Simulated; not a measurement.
Run report: Si$_{4}$H$_{11}$OF, saddle-point search (part 1 of 2)

Si$_{4}$H$_{11}$OF, computed with RKS PBE0-D4/cc-pVDZ.

Figures and captions count atoms from 1; the log counts them from 0 in places.

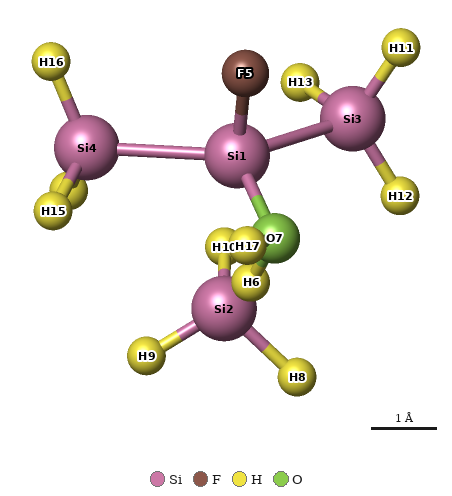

*The input geometry (ball-and-stick view, seen at a tilt; atoms are numbered from 1 in the order of the input).*

Input
```yaml
crystal:
  periodic: [false, false, false]
  atoms:
    - {symbol: Si, position_ang: [-0.244258, 0.947024, 0.022280]}
    - {symbol: Si, position_ang: [1.134372, -1.570946, 0.324111]}
    - {symbol: Si, position_ang: [0.173067, 0.591255, -2.335030]}
    - {symbol: Si, position_ang: [-1.888034, -0.184084, 1.330759]}
    - {symbol: F, position_ang: [-0.932849, 2.485553, -0.032471]}
    - {symbol: H, position_ang: [1.439736, 0.366896, 0.947467]}
    - {symbol: O, position_ang: [1.310963, 1.511439, 0.850452]}
    - {symbol: H, position_ang: [2.606782, -1.888494, -0.128476]}
    - {symbol: H, position_ang: [0.916159, -2.422638, 1.433780]}
    - {symbol: H, position_ang: [0.194358, -2.096720, -0.778706]}
    - {symbol: H, position_ang: [-0.100927, 1.793889, -3.063895]}
    - {symbol: H, position_ang: [1.472270, -0.031208, -2.520282]}
    - {symbol: H, position_ang: [-0.988690, -0.427605, -2.700165]}
    - {symbol: H, position_ang: [-1.793378, -1.668863, 1.098997]}
    - {symbol: H, position_ang: [-1.272287, 0.072439, 2.752418]}
    - {symbol: H, position_ang: [-3.185099, 0.546512, 1.317408]}
    - {symbol: H, position_ang: [1.288288, 2.040422, 1.694545]}
basis:
  gaussian: {orbitals: cc-pVDZ}
hamiltonian: {xc: pbe0, dispersion: d4}
saddle:
  f_tol: 0.02
  max_steps: 40
  mode_guess:
    - [0.2200, 0.2870, 0.1581]
    - [0.1577, -0.0276, 0.0766]
    - [0.0139, -0.0020, 0.0624]
    - [0.0850, 0.0193, 0.0005]
    - [-0.1115, 0.1324, -0.0521]
    - [-0.2694, -0.6767, -0.2539]
    - [-0.2122, 0.2156, -0.0860]
    - [0.0702, -0.1000, 0.0175]
    - [-0.0298, -0.0240, 0.0133]
    - [0.0436, 0.1498, 0.0347]
    - [-0.0503, -0.0314, 0.0123]
    - [0.0042, 0.0120, 0.0021]
    - [0.0068, -0.0235, 0.0867]
    - [0.0493, 0.0267, -0.0517]
    - [-0.0060, -0.0308, 0.0256]
    - [0.0681, 0.0026, -0.0376]
    - [-0.0398, 0.0707, -0.0086]
```

Machine: 4 CPU threads and a GPU, shared host.

Launch command:
```bash
dft run in.yaml --threads 4 --pin off --events-out ev --progress --plain --max-ram 41984MiB --backend cuda --devices 0, --max-vram 37GiB
```

Output
```
Functional definition: PBE0
  name "PBE0"
  cite "Adamo & Barone, J. Chem. Phys. 110, 6158 (1999) doi:10.1063/1.478522"
  cite "Perdew, Burke & Ernzerhof, Phys. Rev. Lett. 77, 3865 (1996) doi:10.1103/PhysRevLett.77.3865"
  parent pbe
  parameter a = 0.25
  parameter kappa = 0.804
  parameter beta = 0.06672455060314922
  exchange = (1 - a)*pbe_x(kappa = kappa, mu = beta*pi^2/3) + a*exact_x
  correlation = pbe_c(beta = beta)
1687 factors; integrals over basis functions are off by at most 4.6e-4 eV
mean field evaluation 1: about -36430.9461 eV, gradient 4.5e1 eV
mean field evaluation 2: about -36426.8808 eV, gradient 6.8e1 eV
mean field evaluation 4: about -36434.4319 eV, gradient 2.0e0 eV
mean field evaluation 8: about -36434.4763 eV, gradient 2.5e-2 eV
mean field -36434.47625726 eV, -1338.9423062793 hartree, gradient 4.3e-5 eV, S^2 0.000000; 0 other end points of the search recorded, 0 dependent functions left out
the calculation of the forces begins
reference -36434.47629606 eV, -1338.9423077050 hartree; 42, 42 occupied and 113, 113 virtual orbitals, 1687 factors
these checks for a lower state are left out or cut short: stability, starts, cluster_reference, orbital_swaps, neighbouring_geometries, increment
1687 factors; integrals over basis functions are off by at most 4.6e-4 eV
mean field evaluation 16: about -36434.4414 eV, gradient 5.3e-1 eV
mean field -36434.47447736 eV, -1338.9422408691 hartree, gradient 2.4e-6 eV, S^2 0.000000; 0 other end points of the search recorded, 0 dependent functions left out
[... from here on the field's lines of each further geometry are left out, up to the last ...]
saddle step   1: F+E_penalty+E_count = -36434.92825742 eV  max|allowed force component| = 1.935e0 eV/Å  curvature = -6.6863 eV/Å²  mode residual = 3.35e0 eV/Å²  Δτ_max = 0.0000 Å  (1 rotations, 3 force calls, 56 SCF iters)  cluster: 3 rotations left out, max|force component along them| = 5.473e-8 eV/Å
saddle step   2: F+E_penalty+E_count = -36435.36881771 eV  max|allowed force component| = 8.517e-1 eV/Å  curvature = -5.8422 eV/Å²  mode residual = 2.36e0 eV/Å²  Δτ_max = 0.0861 Å  (1 rotations, 3 force calls, 59 SCF iters)  cluster: 3 rotations left out, max|force component along them| = 1.401e-8 eV/Å
saddle step   3: F+E_penalty+E_count = -36435.44613164 eV  max|allowed force component| = 6.110e-1 eV/Å  curvature = -5.9309 eV/Å²  mode residual = 1.96e0 eV/Å²  Δτ_max = 0.0612 Å  (1 rotations, 3 force calls, 59 SCF iters)  cluster: 3 rotations left out, max|force component along them| = 1.617e-8 eV/Å
saddle step   4: F+E_penalty+E_count = -36435.46717054 eV  max|allowed force component| = 1.989e-1 eV/Å  curvature = -5.2146 eV/Å²  mode residual = 2.26e0 eV/Å²  Δτ_max = 0.0582 Å  (1 rotations, 3 force calls, 60 SCF iters)  cluster: 3 rotations left out, max|force component along them| = 2.620e-8 eV/Å
saddle step   5: F+E_penalty+E_count = -36435.46927266 eV  max|allowed force component| = 8.766e-2 eV/Å  curvature = -5.2940 eV/Å²  mode residual = 1.13e0 eV/Å²  Δτ_max = 0.0197 Å  (1 rotations, 3 force calls, 60 SCF iters)  cluster: 3 rotations left out, max|force component along them| = 1.853e-8 eV/Å
saddle step   6: F+E_penalty+E_count = -36435.46987965 eV  max|allowed force component| = 7.030e-2 eV/Å  curvature = -5.0903 eV/Å²  mode residual = 1.32e0 eV/Å²  Δτ_max = 0.0078 Å  (1 rotations, 3 force calls, 55 SCF iters)  cluster: 3 rotations left out, max|force component along them| = 3.247e-8 eV/Å
saddle step   7: F+E_penalty+E_count = -36435.47017062 eV  max|allowed force component| = 6.138e-2 eV/Å  curvature = -4.5419 eV/Å²  mode residual = 1.44e0 eV/Å²  Δτ_max = 0.0125 Å  (1 rotations, 3 force calls, 59 SCF iters)  cluster: 3 rotations left out, max|force component along them| = 1.294e-8 eV/Å
saddle step   8: F+E_penalty+E_count = -36435.47042137 eV  max|allowed force component| = 4.197e-2 eV/Å  curvature = -3.7318 eV/Å²  mode residual = 1.69e0 eV/Å²  Δτ_max = 0.0151 Å  (1 rotations, 3 force calls, 59 SCF iters)  cluster: 3 rotations left out, max|force component along them| = 1.134e-8 eV/Å
saddle step   9: F+E_penalty+E_count = -36435.47054140 eV  max|allowed force component| = 9.547e-2 eV/Å  curvature = -3.2711 eV/Å²  mode residual = 1.95e0 eV/Å²  Δτ_max = 0.0197 Å  (1 rotations, 3 force calls, 60 SCF iters)  cluster: 3 rotations left out, max|force component along them| = 9.020e-9 eV/Å
saddle step  10: F+E_penalty+E_count = -36435.47068043 eV  max|allowed force component| = 9.619e-3 eV/Å  curvature = -3.5121 eV/Å²  mode residual = 9.07e-1 eV/Å²  Δτ_max = 0.0102 Å  (1 rotations, 5 force calls, 82 SCF iters)  cluster: 3 rotations left out, max|force component along them| = 3.607e-8 eV/Å
saddle step  11: F+E_penalty+E_count = -36435.47093033 eV  max|allowed force component| = 1.176e-2 eV/Å  curvature = -3.7319 eV/Å²  mode residual = 8.60e-1 eV/Å²  Δτ_max = 0.0157 Å  (1 rotations, 5 force calls, 82 SCF iters)  cluster: 3 rotations left out, max|force component along them| = 3.932e-8 eV/Å
saddle step  12: F+E_penalty+E_count = -36435.47104852 eV  max|allowed force component| = 6.165e-3 eV/Å  curvature = -3.6527 eV/Å²  mode residual = 6.89e-1 eV/Å²  Δτ_max = 0.0077 Å  (1 rotations, 5 force calls, 80 SCF iters)  cluster: 3 rotations left out, max|force component along them| = 6.801e-8 eV/Å
saddle step  13: F+E_penalty+E_count = -36435.47113340 eV  max|allowed force component| = 7.635e-3 eV/Å  curvature = -3.7178 eV/Å²  mode residual = 6.03e-1 eV/Å²  Δτ_max = 0.0073 Å  (1 rotations, 6 force calls, 96 SCF iters)  cluster: 3 rotations left out, max|force component along them| = 4.511e-8 eV/Å
saddle step  14: F+E_penalty+E_count = -36435.47123505 eV  max|allowed force component| = 5.839e-3 eV/Å  curvature = -3.6775 eV/Å²  mode residual = 5.86e-1 eV/Å²  Δτ_max = 0.0145 Å  (1 rotations, 10 force calls, 153 SCF iters)  cluster: 3 rotations left out, max|force component along them| = 4.056e-8 eV/Å
saddle search: the force at step 15 is within saddle.f_tol, and the search now checks the order of the point unasked, as it does wherever a lone molecule whose rigid rotations it leaves out would converge (saddle.isolated_cluster): at most 100 rotations across the mode and 202 force calls, two more next to a line or behind a second negative curvature, two more where it reads a positive, two for each turn that reads one and six more at each negative that it reads, and up to 22 at one that stands (24 where saddle.amplitude is under 0.005 Å), over each length that the point is read over (saddle.order_check: false declines the check)
saddle search: the rotation starts from a random direction (saddle.seed = 0)
the calculation of the forces begins
reference -36435.01872152 eV, -1338.9622414732 hartree; 42, 42 occupied and 113, 113 virtual orbitals, 1687 factors
1687 factors; integrals over basis functions are off by at most 4.3e-4 eV
mean field evaluation 640: about -36435.0187 eV, gradient 4.6e-3 eV
mean field -36435.01869669 eV, -1338.9622405605 hartree, gradient 1.1e-5 eV, S^2 0.000000; 1 other end points of the search recorded, 0 dependent functions left out
the calculation of the forces begins
reference -36435.01873543 eV, -1338.9622419843 hartree; 42, 42 occupied and 113, 113 virtual orbitals, 1687 factors
saddle step  15: F+E_penalty+E_count = -36435.47129620 eV  max|allowed force component| = 1.856e-3 eV/Å  curvature = -3.5377 eV/Å² (error put at 0.0046; -3.5418 at half of saddle.amplitude)  mode residual = 4.16e-1 eV/Å²  Δτ_max = 0.0201 Å  (1 rotations, 44 force calls, 622 SCF iters)  order check (unasked): unresolved, curvature across the mode = +0.0315 eV/Å² (36 force calls)  cluster: 3 rotations left out, max|force component along them| = 2.907e-8 eV/Å
```

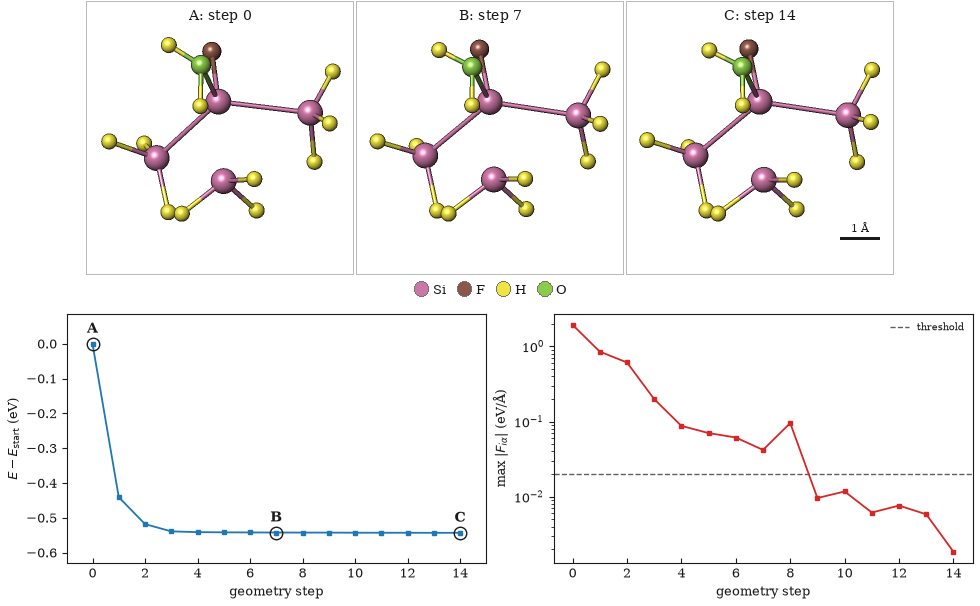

*Frames of the saddle-point search (ball-and-stick view, seen at a tilt) above the curves, on which the letters mark them (the first geometry is step 0 here and step 1 in the log).*

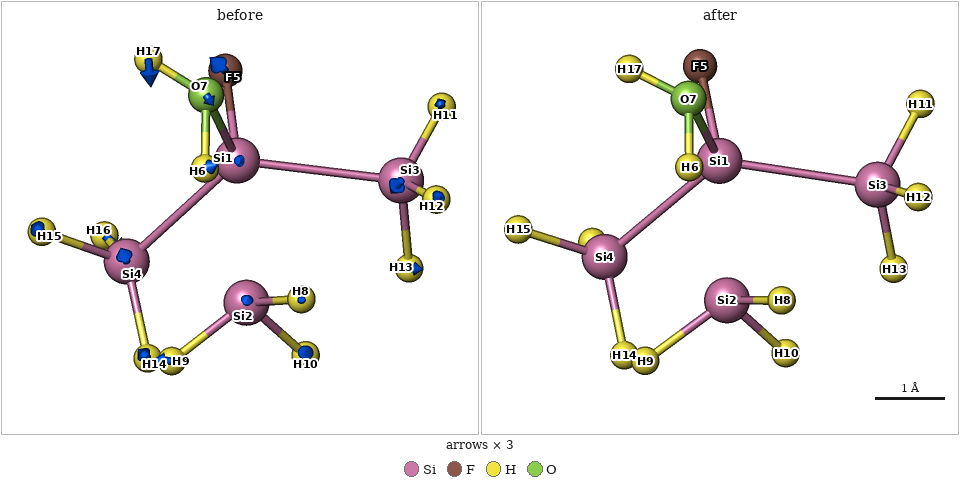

*Before (left) and after (right) the saddle-point search, at one scale (ball-and-stick view, seen at a tilt). The blue arrows give the displacements, magnified 3 times.*

The energy falls by 0.543 eV in 14 geometry steps. Largest force component: 1.9 eV/Å at the start, 0.0019 eV/Å at the end. The largest moves after the best rigid fit, 0.15 Å, are those of H16 and H17. Largest moves by element: H 0.15 Å, F 0.14 Å, Si 0.12 Å, O 0.07 Å. Distances before and after: Si2–H9 1.416 → 1.511 Å, Si3–H13 1.588 → 1.498 Å, Si1–Si3 2.420 → 2.346 Å, Si4–H15 1.570 → 1.502 Å. Among the angles that change: H14–Si4–H16 122.5° → 110.0°, H11–Si3–H12 117.8° → 109.8°, Si1–Si4–H15 98.6° → 106.1°. (Atoms are counted from 1 in the order of the input.)

```
saddle search: converged; its order check could not tell the order of the point: after 33 rotations it read +0.032 eV/Å² across the mode with a residual of 8.60e-2 eV/Å², and holds the second-lowest curvature to +0.034 eV/Å² at the most. That shows no second curvature under the negative of saddle.curvature_tol, and does not show that there is none
Total energy: -36435.47133494 eV, -1338.9788747095 hartree
Atom 0 at    -0.276061     0.951122    -0.020495 Å, force     0.000721     0.000024     0.000418 eV/Å
Atom 1 at     1.188208    -1.548544     0.328211 Å, force    -0.000224    -0.000134     0.000049 eV/Å
Atom 2 at     0.066757     0.552864    -2.306639 Å, force    -0.000465    -0.000272    -0.001362 eV/Å
Atom 3 at    -1.808699    -0.136301     1.378905 Å, force    -0.000336    -0.000005     0.000805 eV/Å
Atom 4 at    -0.844638     2.529532     0.066920 Å, force     0.000029     0.000614     0.000023 eV/Å
Atom 5 at     1.506198     0.370520     0.897529 Å, force    -0.000543     0.001104    -0.000040 eV/Å
Atom 6 at     1.322720     1.454986     0.817359 Å, force    -0.000377    -0.001723    -0.001237 eV/Å
Atom 7 at     2.583824    -1.900889    -0.136165 Å, force     0.000178    -0.000205    -0.000053 eV/Å
Atom 8 at     0.907541    -2.418548     1.530938 Å, force     0.000061     0.000060    -0.000209 eV/Å
Atom 9 at     0.282203    -2.087609    -0.757983 Å, force     0.000331     0.000147     0.000405 eV/Å
Atom 10 at    -0.118943     1.841424    -3.051630 Å, force     0.000208    -0.001856     0.000776 eV/Å
Atom 11 at     1.440380     0.015814    -2.559779 Å, force    -0.001441     0.000791     0.000181 eV/Å
Atom 12 at    -0.956820    -0.440913    -2.761938 Å, force     0.001719     0.001337     0.000411 eV/Å
Atom 13 at    -1.846965    -1.609474     1.132332 Å, force    -0.000060     0.000716    -0.000074 eV/Å
Atom 14 at    -1.349546     0.126591     2.784946 Å, force    -0.000355    -0.000282    -0.000853 eV/Å
Atom 15 at    -3.178993     0.448629     1.202481 Å, force     0.000941    -0.000294     0.000268 eV/Å
Atom 16 at     1.213306     1.915668     1.668200 Å, force    -0.000388    -0.000023     0.000493 eV/Å
Dipole moment:     0.043991     0.357449     0.296651 e Å
```

Trajectory as extended XYZ (Å, eV, eV/Å), 15 frames, from step=1 to step=15
```
17
Properties=species:S:1:pos:R:3:forces:R:3 step=1 energy=-36434.92826
Si   -0.2443    0.9470    0.0223   -0.5717  -0.0259  -1.0707
Si    1.1344   -1.5709    0.3241    1.0199   1.1591  -1.6784
Si    0.1731    0.5913   -2.3350   -1.9346  -1.6553   1.4874
Si   -1.8880   -0.1841    1.3308    1.5566   0.4831   0.9941
F    -0.9328    2.4856   -0.0325    0.1685  -0.0463   0.2536
H     1.4397    0.3669    0.9475    0.1182  -0.0841  -0.1196
O     1.3110    1.5114    0.8505    0.0517   0.1085   0.9553
H     2.6068   -1.8885   -0.1285   -0.8545   0.1827   0.1212
H     0.9162   -2.4226    1.4338   -0.3610  -1.0884   1.5090
H     0.1944   -2.0967   -0.7787    0.3708   0.2172   0.2870
H    -0.1009    1.7939   -3.0639    0.0384   1.1210  -0.7084
H     1.4723   -0.0312   -2.5203    0.7462  -0.2356  -0.3289
H    -0.9887   -0.4276   -2.7002    1.0032   0.7190   0.1629
H    -1.7934   -1.6689    1.0990   -0.4207   0.2395  -0.0414
H    -1.2723    0.0724    2.7524   -0.4659  -0.2137  -0.7616
H    -3.1851    0.5465    1.3174   -0.2877  -0.2677  -0.1769
H     1.2883    2.0404    1.6945   -0.1775  -0.6131  -0.8845
17
Properties=species:S:1:pos:R:3:forces:R:3 step=2 energy=-36435.36882
Si   -0.2565    0.9521   -0.0021   -0.3697   0.1119  -0.4890
Si    1.1630   -1.5415    0.3441    0.5260   0.4380  -0.8517
Si    0.1361    0.5679   -2.3281   -0.8339  -0.7435   0.7253
Si   -1.8424   -0.1527    1.3721    0.6021   0.0861   0.3631
F    -0.9114    2.5042    0.0020    0.1562  -0.0800   0.1111
H     1.4574    0.3431    0.9150    0.0468  -0.2487   0.0327
O     1.3020    1.4721    0.8506    0.0166  -0.0485  -0.3110
H     2.5785   -1.8654   -0.1511   -0.3097   0.0585   0.0981
H     0.9162   -2.4190    1.4869   -0.1735  -0.4975   0.6857
H     0.2479   -2.0462   -0.7646    0.1015   0.0743   0.1330
H    -0.0733    1.8116   -3.0803    0.0268   0.4877  -0.2763
H     1.4625   -0.0351   -2.5712    0.3258  -0.0678  -0.0916
H    -0.9506   -0.4311   -2.7247    0.3611   0.3028   0.0482
H    -1.8709   -1.6321    1.1065   -0.1181   0.1774  -0.0058
H    -1.2819    0.0644    2.7774   -0.1983  -0.0693  -0.3317
H    -3.1925    0.4925    1.3084   -0.0345  -0.0789  -0.0859
H     1.2464    1.9800    1.6723   -0.1254   0.0975   0.2457
```

Timing: the run behind this (17 atoms in its input) took 82 s of wall time on one NVIDIA H100 GPU, with 4 threads of AMD EPYC 7R13. The machine and GPU were shared with other jobs. The program was a development build.
